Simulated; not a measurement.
# H_i (bond centre, by O) in TiAl2O5 (Cmcm), charge +1, part 2 of 2

One charge state (+1) of a hydrogen interstitial in TiAl2O5 (Cmcm), run in a cell of 128 host atoms with 1 H put in.

Plane-wave PAW DFT, LDA; relaxation and single points of a defect supercell at fixed charge in a uniform background.

So far: The structure; Relaxation, LDA.

## Step 3: Levels and charges at this geometry

Level of this step: plane-wave PAW DFT, LDA; single point of a charged defect supercell on the structure relaxed with LDA.

This run also reports how far each state near the gap is spread.

qp1.point/input.yaml

```yaml
crystal:
  checkpoint: "../qp1.relax_smeared.run"
  host: checkpoint
total_charge: 1
basis:
  ecutwfc: 420
  xc_grid: 2
hamiltonian:
  xc: lda
kpoints:
  mp_grid: { grid: [1, 1, 1] }
scf:
  occupations: { method: fermi_dirac, width: 0.01 }
  max_iter: 60
output:
  forces: true
  eigenvalues: true
  charged_corrections:
    epsilon: [4.04, 4.01, 4.42]
    static_epsilon: [10.47, 9.5, 23.16]
    defect_position: [0.603507, 0.664029, 0.438969]
  eigenstates: { localisation: true }
  populations: true
  band_densities: [{ bands: [v1, v1] }, { bands: [c1, c1] }]
  write_density: true
  write_potential: true
  volumetric_format: npy
  elf: true
checkpoint:
  write: "../qp1.point.run"
  compress: false
  write_wavefunctions: false
  write_every: 100000
```

On the command line:

```
$ dft run input.yaml --threads 4 --pin off --max-ram 7536MiB --backend cpu --events-out ev --progress --plain --runs-dir out
```

Numbers of over 12 decimals in the logs are rounded to 6 here.

Log:

```text
[...]
crystal.checkpoint: the structure is that of <dir>, a `relax` run, at its step 17: its result, under lda at a charge of 1 e; 129 atoms read, 0 with a starting moment; no density is read with it (checkpoint.read); crystal.structure_sha256 for this input is
[...]
Crystal: 129 atoms, lattice volume = 1264.516 Å³
Basis set: ecut = 420 eV, 24705 PW (Γ), exchange–correlation on 192×144×128 points (8 copies of the dense FFT grid, shifted against one another)
Bands: 513, of which v1, the nominal top of the filled ones, is band 384 counted from 1 (383 counted from 0)
Symmetry: 1 space group operations
[...]
k-points: 1
[...]
SCF iter   1: F=—  HF=-100263.980458 eV  |F-HF|=—  |Δ(HF+E_count)|=         —  Δρ=1.75e-2  dr2=3.86e0  ethr=1.77e-3  ⟨swp⟩=6.0  Hψ=2172  notcnv=0  defer=32
[...]
SCF iter  11: F=-100263.143764 eV  HF=-100263.143764 eV  |F-HF|=1.09e-8  |Δ(HF+E_count)|=   1.36e-8  Δρ=1.43e-6  dr2=2.64e-8  ethr=1.30e-11  ⟨swp⟩=17.0  Hψ=4000  notcnv=0
SCF 1 converged in 11 iterations: F = -100263.143764 eV  dr2 = 2.64e-8
[...]
SCF converged after 11 iterations
Free energy (F): -100263.143764 eV
[...]
Internal energy: -100263.143764 eV  (E = F + TS)
E sigma→0 (E₀):  -100263.143764 eV
Fermi energy:    8.487777 eV
[...]
--- Forces (eV/Å), atoms counted from 1 ---
  atom   1  Ti    -0.00020302    -0.00030485     0.00125315
  atom   2  Ti     0.00007267    -0.00215078    -0.00016903
  [... 76 atoms left out ...]
  atom  79  O     -0.00587254     0.00133478     0.00152800
  [... 1 atom left out ...]
  atom  81  Ti     0.00112810    -0.00064651     0.00292172
  [... 3 atoms left out ...]
  atom  85  Al    -0.00155889     0.00322506     0.00125990
  atom  86  Al     0.00128780    -0.00265287    -0.00340321
  [... 2 atoms left out ...]
  atom  89  O     -0.00170946    -0.00190025     0.00002489
  atom  90  O     -0.00090950     0.00931688    -0.00440445
  [... 2 atoms left out ...]
  atom  93  O     -0.00051568    -0.00000794    -0.00291023
  [... 2 atoms left out ...]
  atom  96  O      0.00737431    -0.00024735     0.00076772
  [... 25 atoms left out ...]
  atom 122  O      0.00409312     0.00055229     0.00231837
  [... 6 atoms left out ...]
  atom 129  H      0.00369953    -0.00957770     0.00593165
  max |Σ_I F_I| component: 2.99e-5 eV/Å
[...]
F Makov-Payne    = n/a  (the rows are of the electrons' constant alone; dft place-levels tells what screens the charge)
[...]
--- Band table (eV) ---
[...]
--- Löwdin populations: 129 sites ---
  site symbol       q [e]
     0     Ti     10.5972
     1     Ti     10.5987
  [... 76 atoms left out ...]
    78      O      6.6772
  [... 1 atom left out ...]
    80     Ti     10.6085
  [... 3 atoms left out ...]
    84     Al      1.7535
    85     Al      1.7917
  [... 2 atoms left out ...]
    88      O      6.7828
    89      O      6.6930
  [... 2 atoms left out ...]
    92      O      6.6416
  [... 2 atoms left out ...]
    95      O      6.6552
  [... 25 atoms left out ...]
   121      O      6.7901
  [... 6 atoms left out ...]
   128      H      0.5938
  spilling = 0.006203 (of n_electrons = 768.000000)
--- Band densities, each state counted as filled ---
  window                                       electrons  max residual (eV)  cut levels
  bands: [v1, v1]                               2.000000             3.4e-9           0
  bands: [c1, c1]                               2.000000             1.3e-4           0
```

Wall time 19 s (4 threads of Intel Xeon Platinum 8488C (Sapphire Rapids), shared host); peak memory 2 GiB.

The column dr2 measures how far the density is from self-consistency, as an energy; F and HF (Harris–Foulkes) agree once it is small.

States next to the filling edge at the first k-point, on the run's own zero (eigenstates.tsv). The participation number counts the atoms that a state is spread over, of 129; bands count from 0.

```tsv
spin	band	energy (eV)	occupation	participation	largest share on	share
both	378	6.574	2.00	54.5	O73	0.03
both	379	6.577	2.00	48.5	O79	0.05
both	380	6.654	2.00	44.8	O11	0.04
both	381	6.701	2.00	51.0	O44	0.05
both	382	6.744	2.00	42.7	O107	0.05
both	383	6.987	2.00	59.6	O11	0.03
both	384	9.988	0.00	23.7	Ti65	0.08
both	385	10.195	0.00	9.1	Ti81	0.30
both	386	10.221	0.00	21.7	Ti65	0.12
both	387	10.229	0.00	22.7	Ti82	0.09
both	388	10.272	0.00	17.3	Ti81	0.12
```

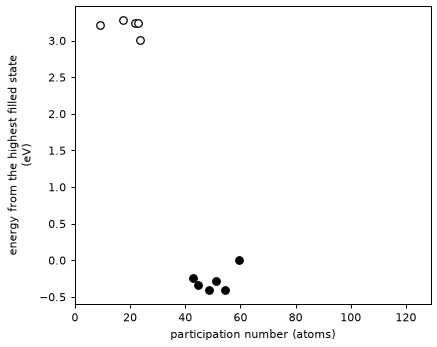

States next to the filling edge at the first k-point: energy against spread. Filled marks are occupied, open marks empty.

Under LDA at the zone centre alone, the highest filled state is spread over 60 of 129 atoms, and the lowest empty one, 3.00 eV above it, is spread over 24 of 129 atoms.

Löwdin populations of the atoms near the centre, and their excess over far atoms of the same element, which can also hold differences between inequivalent host sites (the log counts sites from 0):

```tsv
atom	distance from the centre (Å)	electrons	excess
O90	0.93	6.693	-0.013
Al86	1.02	1.792	0.007
H129	1.54	0.594	-
O89	1.95	6.783	0.077
O93	2.11	6.642	-0.064
O79	2.22	6.677	-0.028
O96	2.23	6.655	-0.050
Al85	2.48	1.753	-0.031
```

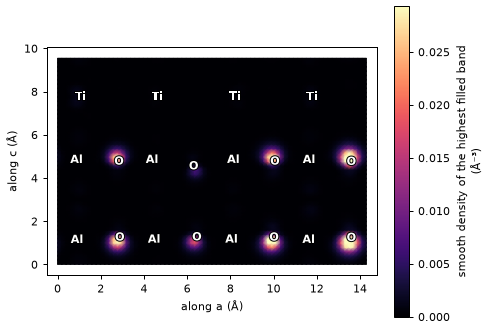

Smooth density of the highest filled band in the ac plane at fractional y = 0.664, through the centre, with atoms of Ti and Al and O within 0.45 Å of it.

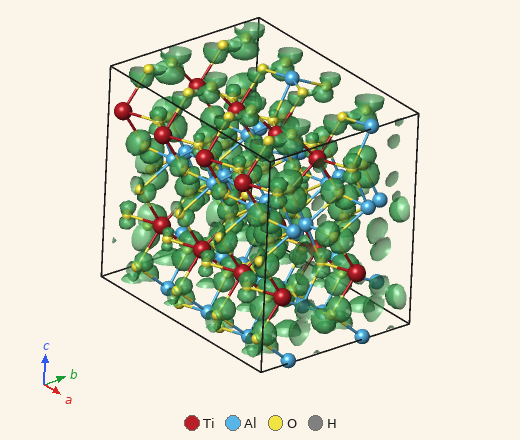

Surface of smooth density of the highest filled band = 0.0061 Å⁻³, which holds about 70 % of the integral of its size. Bonds to atoms that aren't drawn are left out.

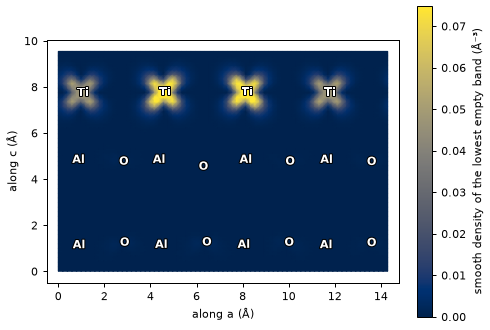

Smooth density of the lowest empty band in the ac plane at fractional y = 0.664, through the centre, with atoms of Ti and Al and O within 0.45 Å of it.

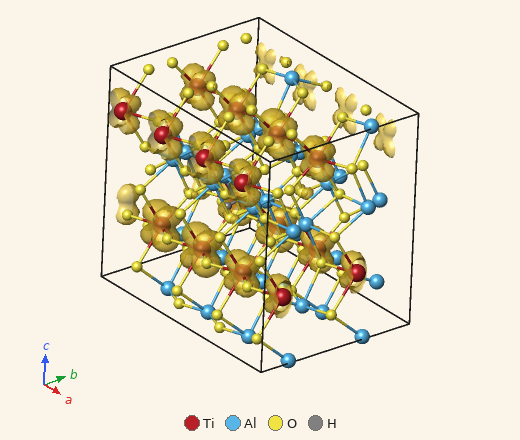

Surface of smooth density of the lowest empty band = 0.0095 Å⁻³, which holds about 70 % of the integral of its size. Bonds to atoms that aren't drawn are left out.

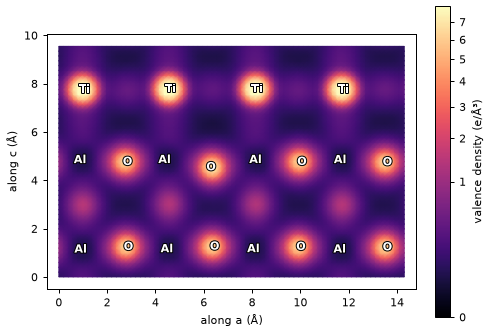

Valence density in the ac plane at fractional y = 0.664, through the centre, with atoms of Ti and Al and O within 0.45 Å of it. It is the smooth field of the valence electrons, not physical close to the nuclei. The colour scale is stretched toward low values.

From the caveats of place-levels on the LDA run of this state at the zone centre alone, each cut to its opening words:

- charge +1: it parts from the run at its places by a charge that spreads by about 4.6 Å along one vector (1.7 Å or more is wide), by its potential at epsilon [4.04, 4.01, [...]
- charge +1: its only k-point is the zone centre, where a defect's energies can be off by tenths of an eV or more
- charge +1: its displacements don't fall off away from the defect: farther atoms stand 0.011 Å off the host's places

## Step 4: Summary of results

```json
{
 "charge": "+1",
 "total moment": "none, the run has no spin polarisation",
 "energy gained in the first finished relaxation of this state as set up": "16.66 eV, from the start as set up",
 "largest displacement from the places given at the start": "1.54 Å",
 "neighbours of H129": "O 1.00, O 2.01, O 2.01, Al 2.18, Al 2.19, O 2.75, O 2.75, Ti 2.77 Å",
 "highest filled state at the first k-point": "spread over 60 of 129 atoms",
 "lowest empty state at the first k-point": "3.00 eV above it, spread over 24 of 129 atoms"
}
```

What this shows: At charge +1 the cell relaxes by 16.66 eV from its start (a figure that depends in part on that start) in its first finished relaxation; after the last one (LDA) atoms stand up to 1.54 Å from the places given at the start; at the first k-point the highest filled state is spread over 60 of 129 atoms and the lowest empty one lies 3.00 eV above it. place-levels (LDA) holds charge +1 at 0 μB. The energy fell by 16.659 eV from the randomly displaced start; against the sites as typed, H129 ends farthest off, by 1.54 Å. H129 ends 1.54 Å from where it was put, so the defect's name tells the start alone. Against a neutral run at the same places, place-levels reads the difference in charge as wide (4.61 Å where it is widest against the cell, wide from 1.65 Å); the carrier so read can be that of either run. What this leaves open: sampling at the zone centre alone can move energies of charged and open-shell states by tenths of an eV or more in cells of this size; LDA makes the gap too small and tends to spread out bound carriers.

[Logs are printed without paths, hosts, clocks, repeated set-up lines and the standing remarks that a program may print on its own settings, such as how far it seeks lower states.]

[Hosts, paths, dates, database ids (printed as entryN), source tags and the programs' standing remarks are cut or masked in the printed files.]

[A defect's name tells the site on which it was built; relaxed atoms can leave that site.]

[For some hosts the program warned that the k-mesh of the response run may be too coarse for force constants and the static dielectric constant; such warnings are not shown here.]
